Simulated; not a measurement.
# Na_Ca (+1) in a 54-atom cell of CaO (Fm-3m), part 2 of 2

Wanted: the geometry of Na_Ca at charge +1 in CaO (Fm-3m), and the states that it brings. We take a cell of 54 host atoms with 1 Ca taken out and 1 Na put in.

Plane-wave PAW DFT, r2SCAN; relaxation and single points of a defect supercell at fixed charge in a uniform background.

So far: The starting structure; Relaxing the atoms, r2SCAN.

## 2. Relaxing the atoms, r2SCAN (continued)

Level of this step: plane-wave PAW DFT, r2SCAN; relaxation of all atoms of a defect supercell at fixed charge in a uniform background; PAW set soft_1.

Relaxation path:

| step | energy less that of the first step (eV) | largest force component (eV/Å) |
| --- | --- | --- |
| 1 | 0.0000 | 1.0468 |
| 2 | -0.2554 | 0.8933 |
| 3 | -0.8916 | 0.0484 |
| 4 | -0.8936 | 0.0038 |

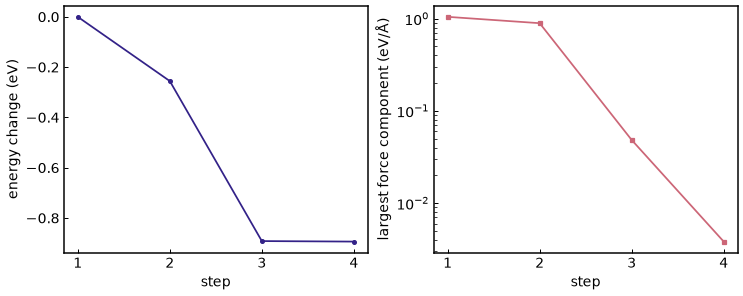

Energy and largest force along the relaxation.

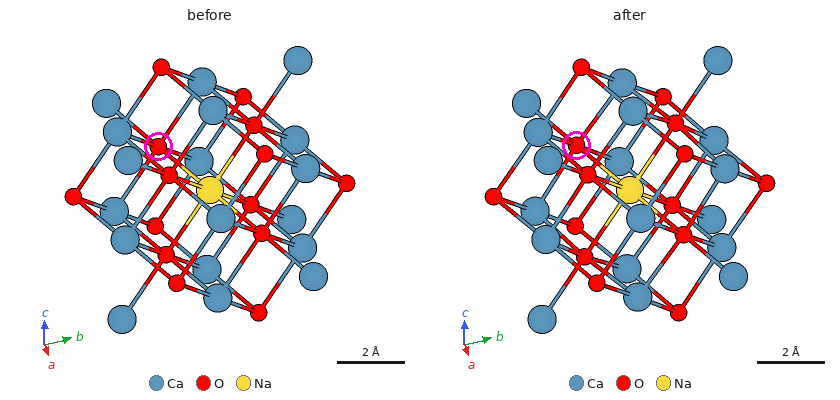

Before and after: the atoms that start within 5 Å of the centre. O28, which moves most, is ringed if it is among them.

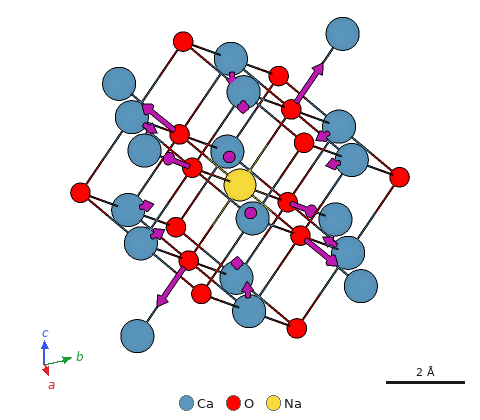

Displacements in the relaxation from the typed sites near the centre, exaggerated, the mean shift taken out; the longest in the cell stands for 0.08 Å.

The atoms that moved most (Å, from the sites as typed, ahead of the random displacement, the mean shift of all atoms taken out):

| atom | dx | dy | dz | length |
| --- | --- | --- | --- | --- |
| O28 | -0.001 | -0.001 | -0.082 | 0.082 |
| O32 | -0.001 | -0.082 | -0.001 | 0.082 |
| O34 | 0.082 | 0.001 | 0.001 | 0.082 |
| O44 | -0.082 | -0.002 | -0.001 | 0.082 |
| O46 | 0.001 | 0.082 | 0.001 | 0.082 |
| O50 | 0.001 | 0.001 | 0.081 | 0.081 |
| Ca9 | 0.021 | -0.021 | 0.000 | 0.029 |
| Ca21 | -0.020 | 0.021 | 0.000 | 0.029 |

The largest force component ends at 0.0038 eV/Å, within the tolerance of 0.02 eV/Å. The energy fell by 0.89 eV, counted from the randomly displaced start.

Neighbours of Na51 at the end:

| atom | distance (Å) |
| --- | --- |
| O44 | 2.479 |
| O32 | 2.479 |
| O28 | 2.479 |
| O34 | 2.479 |
| O50 | 2.479 |
| O46 | 2.479 |
| Ca9 | 3.362 |
| Ca21 | 3.362 |
| Ca35 | 3.362 |
| Ca37 | 3.362 |
| Ca13 | 3.362 |
| Ca47 | 3.362 |
| Ca33 | 3.362 |
| Ca45 | 3.363 |
| Ca53 | 3.363 |
| Ca39 | 3.363 |

## 3. Levels and charges at this geometry

Defect states can disperse in a cell of this size, so the energy is taken again at a 2×2×2 shifted mesh, on the relaxed structure. This run also reports how far each state near the gap is spread, and the spin density at the nuclei.

The sampling is now a 2×2×2 shifted mesh.

Input file qp1_M2.point/input.yaml:

```yaml
crystal:
  checkpoint: "../qp1_M2.relax.run"
  host: checkpoint
total_charge: 1
basis:
  ecutwfc: 500
  xc_grid: 2
hamiltonian:
  xc: r2scan
  pseudopotentials: { kind: paw, paw: { folder: soft_1 } }
kpoints:
  mp_grid: { grid: [2, 2, 2], shift: [0.5, 0.5, 0.5] }
magnetization:
  spin_polarized: true
  initial_magnetization: 2
  spin_locking: { lock_magnetization: hard }
scf:
  occupations: { method: fermi_dirac, width: 0.01 }
  max_iter: 80
output:
  forces: true
  eigenvalues: true
  charged_corrections:
    epsilon: 3.85
    static_epsilon: 16.67
    defect_position: [0.666667, 0.666667, 0.333333]
  eigenstates: { localisation: true }
  populations: true
  efg: {}
  band_densities: [{ bands: [v1, v1] }, { bands: [c1, c1] }]
  write_density: true
  write_potential: true
  volumetric_format: npy
  elf: true
checkpoint:
  read: "../qp1_M2.relax.run"
  write: "../qp1_M2.point.run"
  compress: false
  write_wavefunctions: false
  write_every: 100000
```

Launch:

```sh
dft run input.yaml --threads 8 --pin off --max-ram 15073MiB --backend cpu --events-out ev --progress --plain --runs-dir out
```

Numbers of over 12 decimals in the logs are rounded to 6 here.

What it wrote:

```text
[...]
crystal.checkpoint: the structure is that of <dir>, a `relax` run, at its step 4: its result, under r2scan at a charge of 1 e; 54 atoms read, 0 with a starting moment; crystal.structure_sha256 for this input is
[...]
Crystal: 54 atoms, lattice volume = 744.345 Å³
Basis set: ecut = 500 eV, 18883 PW (Γ), exchange–correlation on 150×150×150 points (8 copies of the dense FFT grid, shifted against one another)
Bands: 270, of which v1, the nominal top of the filled ones, is band 215 counted from 1 (214 counted from 0)
Symmetry: 1 space group operations
[...]
k-points: 4 of 8 (time reversal used)
[...]
Stability of the state it starts from, as read at its close in the collinear treatment: not read, because the mixer in use, unlike msr1, does not test its closes by its own steps (another_mixer); its run was given moments
Starting moments: Σ|m| = 2 μB on 54 of 54 sites; this step starts from the density that it was given
[...]
SCF iter  11: F=-64309.659585 eV  HF=-64309.659585 eV  |F-HF|=3.59e-8  |Δ(HF+E_count)|=   1.35e-7  Δρ=1.21e-6 (↑1.13e-6 ↓1.21e-6)  dr2=1.76e-8  dr2_τ=7.75e-10  dr2_m=3.40e-10  M=2.000 μB ∫|m|=2.362 μB  ethr=2.33e-11  ⟨swp⟩=6.1  Hψ=9843  notcnv=0
SCF 1 converged in 11 iterations: F = -64309.659585 eV  dr2 = 1.76e-8
[...]
this state was not tested for a lower state beside it, because the mixer in use, unlike msr1, does not test its closes by its own steps (another_mixer; see scf.mixing.algorithm and scf.lower_state_search)
SCF converged after 11 iterations
Magnetization: 2.0000 μB (216.0000 up, 214.0000 down)
Absolute magnetization: 2.3626 μB (∫|ρ↑−ρ↓|, with the PAW one-centre terms)
[...]
Per-site moments (μB) at R_I (Å): [(-0.00226788, 0.955947), (0.074656, 0.989104), (-0.00205637, 0.988882), [... 51 left out ...]
Free energy (F): -64309.659585 eV
[...]
Internal energy: -64309.654627 eV  (E = F + TS)
E sigma→0 (E₀):  -64309.657106 eV
Entropy (-TS):   -0.004957 eV (-0.092 meV/atom)
Fermi energy:    7.008748 (↑ 9.399992, ↓ 7.002021) eV
[...]
--- Forces (eV/Å), atoms counted from 1 ---
  atom   1  Ca    -0.00119228    -0.00173895     0.00975357
  atom   2  O     -0.00587040    -0.00460825     0.00180770
  [... 25 atoms left out ...]
  atom  28  O      0.00660044     0.00124430     0.01366877
  [... 3 atoms left out ...]
  atom  32  O      0.00665181     0.01263884     0.00147114
  atom  33  Ca    -0.00971325    -0.00991392    -0.01034847
  atom  34  O     -0.01337610    -0.00673642    -0.00614413
  atom  35  Ca     0.01262932     0.00092865    -0.01349071
  [... 8 atoms left out ...]
  atom  44  O      0.01177129     0.00777449     0.00676202
  atom  45  Ca    -0.00967587    -0.00700863    -0.00889903
  atom  46  O     -0.00646701    -0.01267720    -0.00041798
  [... 3 atoms left out ...]
  atom  50  O     -0.00676245    -0.00030139    -0.01083555
  atom  51  Na    -0.00038031    -0.00007538    -0.00004677
  [... 3 atoms left out ...]
  max |Σ_I F_I| component: 3.46e-2 eV/Å
--- PAW observables at the nuclei: V_zz in 10²¹ V/m², potentials from the cell's mean, atoms counted from 1 ---
  [... 54 lines on atoms farther from the defect left out ...]
  atom  28  O  V_zz =    +0.919450   η = 0.1271   by run symmetry: allowed
            electrostatic potential = -624.440343 V   contact ρ = 2155.680399 e/Å³   contact ρ_s (e/Å³): all electrons +0.103992, valence +0.296092
  [... 6 lines on atoms farther from the defect left out ...]
  atom  32  O  V_zz =    +0.919983   η = 0.1263   by run symmetry: allowed
[...]
atom  33  Ca V_zz =    -0.338204   η = 0.9452   by run symmetry: allowed
[...]
atom  34  O  V_zz =    +0.919791   η = 0.1235   by run symmetry: allowed
[...]
atom  35  Ca V_zz =    -0.355761   η = 0.9988   by run symmetry: allowed
[...]
atom  44  O  V_zz =    +0.923256   η = 0.1247   by run symmetry: allowed
[...]
atom  45  Ca V_zz =    -0.341537   η = 0.8883   by run symmetry: allowed
[...]
atom  46  O  V_zz =    +0.921817   η = 0.1243   by run symmetry: allowed
[...]
atom  50  O  V_zz =    +0.924517   η = 0.1249   by run symmetry: allowed
[...]
atom  51  Na V_zz =    -0.023159   η = 0.1555   by run symmetry: allowed
[...]
--- Charged-cell corrections in eV (Makov–Payne, q = +1.000 e, ε = 3.850 of the electrons, 16.670 with the ions) ---
[...]
E_corr1          = +0.595995  (monopole, q²α_M/2εL)
  F Makov-Payne    = n/a  (the rows are of the electrons' constant alone; dft place-levels tells what screens the charge)
[...]
--- Band table (eV; the first three rows and the last of 8) ---
[...]
[... further k-points left out ...]
--- Löwdin populations: 54 sites ---
  site symbol       q [e]    m [muB]
     0     Ca      8.3294    -0.0036
     1      O      7.3238     0.0788
  [... 25 atoms left out ...]
    27      O      7.2949     0.1263
  [... 3 atoms left out ...]
    31      O      7.2950     0.1262
    32     Ca      8.3264    -0.0032
    33      O      7.2950     0.1262
    34     Ca      8.3265    -0.0032
  [... 8 atoms left out ...]
    43      O      7.2949     0.1264
    44     Ca      8.3263    -0.0032
    45      O      7.2950     0.1262
  [... 3 atoms left out ...]
    49      O      7.2950     0.1262
    50     Na      8.3186    -0.0074
  [... 3 atoms left out ...]
  spilling = 0.017345 (of n_electrons = 430.000000)
--- Band densities, each state counted as filled ---
  window                                       electrons  max residual (eV)  cut levels
  bands: [v1, v1]                    1.000000 + 1.000000             4.7e-4           2
  bands: [c1, c1]                    1.000000 + 1.000000             4.7e-4           2
```

Run time: 4.1 min. Hardware: 8 threads of Arm Neoverse N1, shared host; peak memory 8.7 GiB; 29 min of CPU time.

Under r2SCAN at a 2×2×2 shifted mesh the largest force component on this structure is 0.02 eV/Å.

States next to the filling edge at the first k-point, on the run's own zero (eigenstates.tsv). The participation number counts the atoms that a state is spread over, of 54; bands count from 0.

| spin | band | energy (eV) | occupation | participation | largest share on | share |
| --- | --- | --- | --- | --- | --- | --- |
| down | 208 | 6.839 | 1.00 | 23.5 | O44 | 0.08 |
| down | 209 | 6.839 | 1.00 | 23.5 | O28 | 0.07 |
| down | 210 | 6.862 | 1.00 | 21.7 | O44 | 0.05 |
| down | 211 | 6.890 | 1.00 | 16.1 | O44 | 0.12 |
| down | 212 | 6.890 | 1.00 | 16.1 | O28 | 0.14 |
| down | 213 | 6.995 | 0.67 | 29.7 | O44 | 0.04 |
| down | 214 | 7.154 | 0.00 | 28.2 | O44 | 0.05 |
| down | 215 | 7.154 | 0.00 | 28.2 | O46 | 0.05 |
| down | 216 | 12.029 | 0.00 | 43.9 | Ca25 | 0.03 |
| down | 217 | 12.047 | 0.00 | 43.9 | Ca25 | 0.03 |
| down | 218 | 12.047 | 0.00 | 43.9 | Ca37 | 0.03 |
| up | 210 | 6.704 | 1.00 | 25.2 | O24 | 0.05 |
| up | 211 | 6.709 | 1.00 | 28.3 | O34 | 0.06 |
| up | 212 | 6.709 | 1.00 | 28.3 | O28 | 0.05 |
| up | 213 | 6.850 | 1.00 | 29.9 | O40 | 0.04 |
| up | 214 | 6.996 | 1.00 | 29.7 | O38 | 0.04 |
| up | 215 | 6.996 | 1.00 | 29.7 | O52 | 0.04 |
| up | 216 | 12.030 | 0.00 | 43.9 | Ca25 | 0.03 |
| up | 217 | 12.048 | 0.00 | 43.9 | Ca43 | 0.03 |
| up | 218 | 12.048 | 0.00 | 43.9 | Ca37 | 0.03 |
| up | 219 | 12.536 | 0.00 | 42.9 | Ca11 | 0.04 |
| up | 220 | 12.539 | 0.00 | 42.8 | Ca1 | 0.04 |

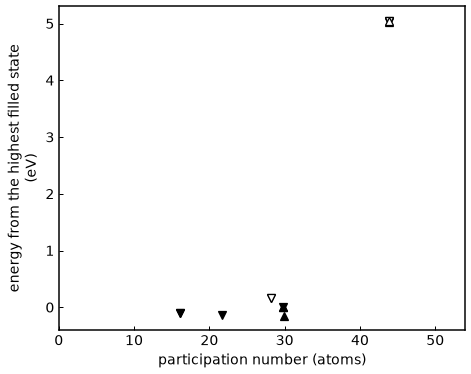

States next to the filling edge at the first k-point: energy against spread. Filled marks are occupied, open marks empty; triangles up and down are the spins.

Valence electrons by atom (Löwdin), nearest atoms first, with the excess over far atoms of the same element, which can also hold differences between inequivalent host sites (the log counts sites from 0):

| atom | distance from the centre (Å) | electrons | excess |
| --- | --- | --- | --- |
| Na51 | 0.00 | 8.319 | - |
| O28 | 2.48 | 7.295 | -0.027 |
| O32 | 2.48 | 7.295 | -0.027 |
| O44 | 2.48 | 7.295 | -0.027 |
| O34 | 2.48 | 7.295 | -0.027 |
| O46 | 2.48 | 7.295 | -0.027 |
| O50 | 2.48 | 7.295 | -0.027 |
| Ca33 | 3.36 | 8.326 | -0.004 |

The largest moments in the atoms' spheres: O6 0.12, O44 0.12, O28 0.12, O46 0.12, O50 0.12, O34 0.12 μB.

Contact couplings A = (2/3) μ0 ge μB gN μN ρs / (2S h), for each element's most abundant magnetic isotope:

| atom | isotope | distance from the centre (Å) | contact spin density (e/Å³) | A (MHz) |
| --- | --- | --- | --- | --- |
| Na51 | 23Na | 0.00 | -0.0671 | -5.9 |
| O6 | 17O | 7.19 | 0.110 | -5.0 |
| O44 | 17O | 2.48 | 0.104 | -4.7 |
| O28 | 17O | 2.48 | 0.104 | -4.7 |
| O32 | 17O | 2.48 | 0.104 | -4.7 |
| O46 | 17O | 2.48 | 0.104 | -4.7 |
| O34 | 17O | 2.48 | 0.104 | -4.7 |
| O50 | 17O | 2.48 | 0.104 | -4.7 |
| O38 | 17O | 5.36 | 0.0687 | -3.1 |
| O22 | 17O | 5.36 | 0.0687 | -3.1 |

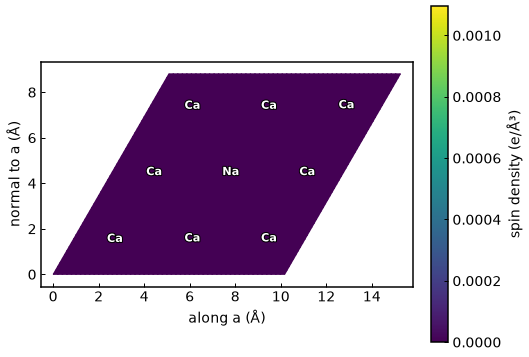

Spin density in the ac plane at fractional y = 0.667, through the centre, with atoms of Ca and Na within 0.45 Å of it.

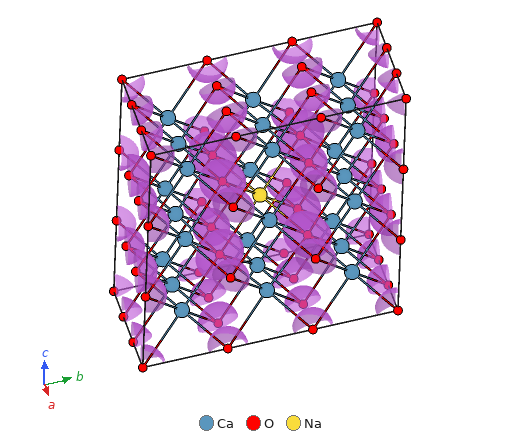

Surface of spin density = 0.012 e/Å³, which holds about 70 % of the integral of its size. Bonds to atoms that aren't drawn are left out.

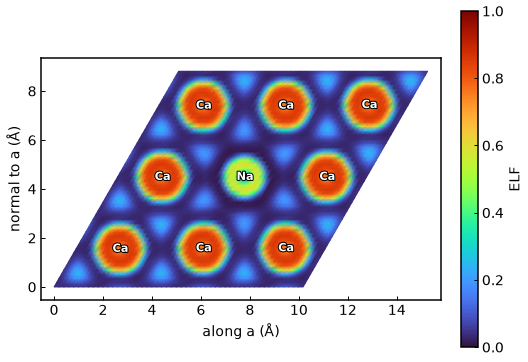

ELF in the ac plane at fractional y = 0.667, through the centre, with atoms of Ca and Na within 0.45 Å of it. It is the smooth field of the valence electrons, not physical close to the nuclei.

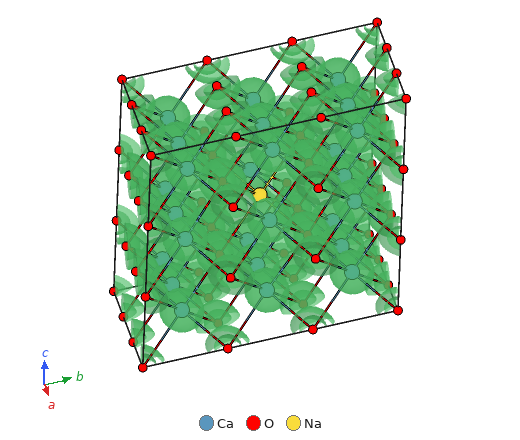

Surface of ELF = 0.79. Bonds to atoms that aren't drawn are left out.

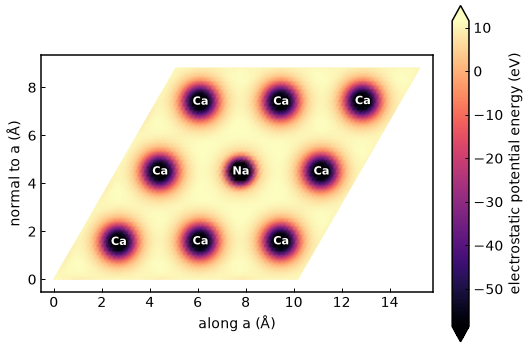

Electrostatic potential energy in the ac plane at fractional y = 0.667, through the centre, with atoms of Ca and Na within 0.45 Å of it. With pseudopotentials it is smooth inside the atoms' cores, unlike the true potential.

From the caveats of place-levels on the r2SCAN run of this state at a 2×2×2 shifted mesh, each cut to its opening words:

- charge +1 (2 μB): it parts from the run at its places by a charge that spreads by about 3.8 Å along one vector (1.4 Å or more is wide), by its potential at epsilon 3.85, taken [...]
- charge +1 (2 μB): its alignment with the host at atomic sites is doubtful: the cell is too small to show whether the defect's potential has decayed: take a larger one
- charge +1 (2 μB): flagged: stability check not made

## 4. Results

| Property | Result |
| --- | --- |
| charge | +1 |
| total moment | 2.00 μB, locked in the input |
| energy gained in the first finished relaxation of this state as set up | 0.89 eV, from the randomly displaced start |
| largest displacement from the ideal sites | 0.08 Å |
| neighbours of Na51 | O 2.48, O 2.48, O 2.48, O 2.48, O 2.48, O 2.48 Å |
| move of Na51 off its site | 0.00 Å |
| states at the filling edge | filled in part |
| largest moment in an atom's sphere | 0.12 μB on O6; 6 others come within a tenth of that |

At charge +1 the cell relaxes by 0.89 eV from its start (a figure that depends in part on that start) in its first finished relaxation; after the last one (r2SCAN) atoms stand up to 0.08 Å from the ideal sites. place-levels (r2SCAN) holds charge +1 at 0 μB (lowest) and 2 μB (0.00 eV over the lowest), and puts (+1/0) at 0.00 eV (with band filling) above the valence top, with a gap of 4.20 eV. The energy fell by 0.894 eV from the randomly displaced start; against the sites as typed, O28 ends farthest off, by 0.08 Å, once the mean shift is taken out. Under r2SCAN at a 2×2×2 shifted mesh, some levels at the filling edge are filled in part, under a smearing of 0.01 eV. Under r2SCAN the spin or a carrier reads as spread out; as far as it is, those hyperfine couplings shrink as the cell grows and aren't those of a centre alone. Keep in mind: r2SCAN makes the gap too small and tends to spread out bound carriers.

[Logs are printed without paths, hosts, clocks, repeated set-up lines and the standing remarks that a program may print on its own settings, such as how far it seeks lower states.]

[Hosts, paths, dates, database ids (printed as entryN), source tags and the programs' standing remarks are cut or masked in the printed files.]

[A defect's name tells the site on which it was built; relaxed atoms can leave that site.]

[For some hosts the program warned that the k-mesh of the response run may be too coarse for force constants and the static dielectric constant; such warnings are not shown here.]
